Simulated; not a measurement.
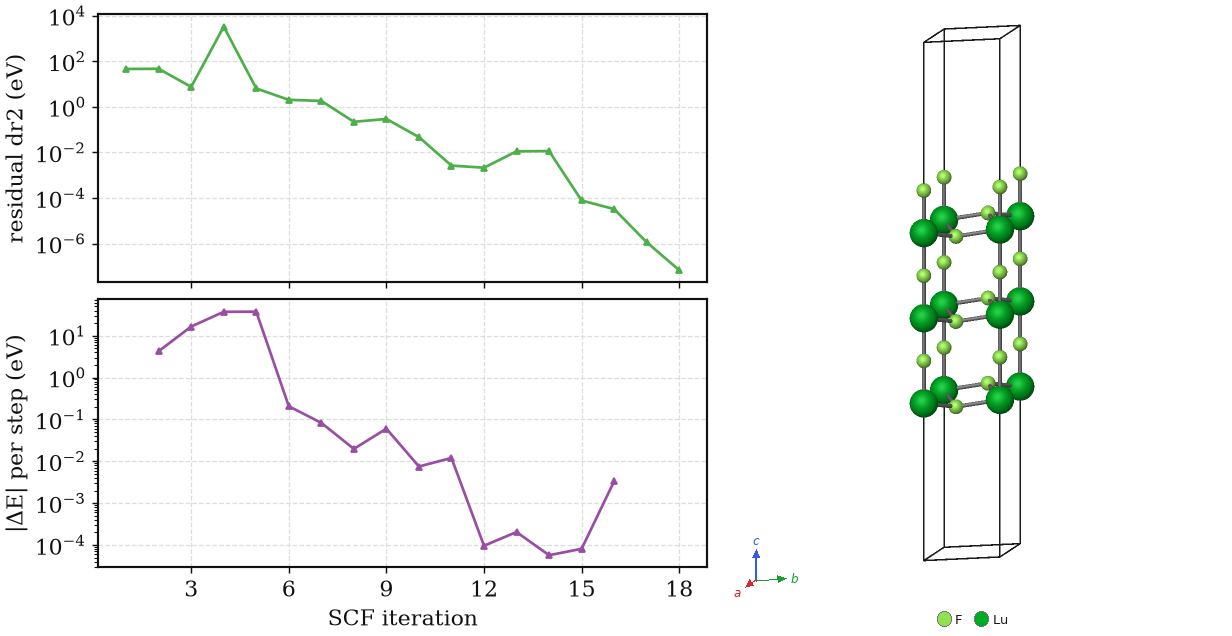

Beside the plot: the structure.

The plot shows the SCF iterations of a calculation: density residual dr2, step-to-step change of the Harris–Foulkes energy. Energy differences below 3 × 10⁻⁶ eV aren't drawn. The starting density is a sum of atomic densities corrected by a trained network.

LuF3 (slab, 12 atoms in the cell), run with an electronic-structure code.

```
crystal:
  lattice:
    - [3.9259899306, 0.0, 0.0]
    - [-1.9629949653, 3.4000070149, 0.0]
    - [0.0, 0.0, 26.2262624663]
  atoms:
    - { symbol: F, position: [0.6666666667, 0.3333333333, 0.2859728873] }
    - { symbol: Lu, position: [0.0, 0.0, 0.3032146311] }
    - { symbol: F, position: [0.3333333333, 0.6666666667, 0.320456375] }
    - { symbol: F, position: [0.0, 0.0, 0.3853771274] }
    - { symbol: F, position: [0.6666666667, 0.3333333333, 0.4502978799] }
    - { symbol: Lu, position: [0.0, 0.0, 0.4675396238] }
    - { symbol: F, position: [0.3333333333, 0.6666666667, 0.4847813676] }
    - { symbol: F, position: [0.0, 0.0, 0.5497021201] }
    - { symbol: F, position: [0.6666666667, 0.3333333333, 0.6146228726] }
    - { symbol: Lu, position: [0.0, 0.0, 0.6318646164] }
    - { symbol: F, position: [0.3333333333, 0.6666666667, 0.6491063602] }
    - { symbol: F, position: [0.0, 0.0, 0.7140271127] }
basis:
  ecutwfc: "200 eV"
kpoints:
  mp_grid: { grid: [9, 9, 1] }
hamiltonian:
  xc: pbe
scf:
  occupations: { method: gaussian, width: 0.05 }
  n_extra_bands: 2
output:
  forces: true
  eigenvalues: true
efield:
  axis: 3
  dipole_correction: true
  ramp_width: 0.04
```

Run as:
```bash
dft run input.yaml --threads 2 --pin off --max-ram 5632MiB --backend cpu --events-out ev --progress --plain --runs-dir out
```

### How did this run end?

Converged, in 18 iterations. The residual falls unevenly and jumps up by a factor of two or more twice on the way down, most sharply at step 4 (by a factor of about 400).

### What is the residual at the start and at the end?

It starts near 50 and ends near 7 × 10⁻⁸ eV.

### Is anything amiss with this input?

The cutoff lies under the one recommended for these potentials, so the energies aren't converged.

Cost: the run behind this (12 atoms in its input) took 13 s of wall time on 2 threads of Arm Neoverse V1, with a peak memory of 0.42 GiB. The host was shared, so the time is rough. The program was a development build.
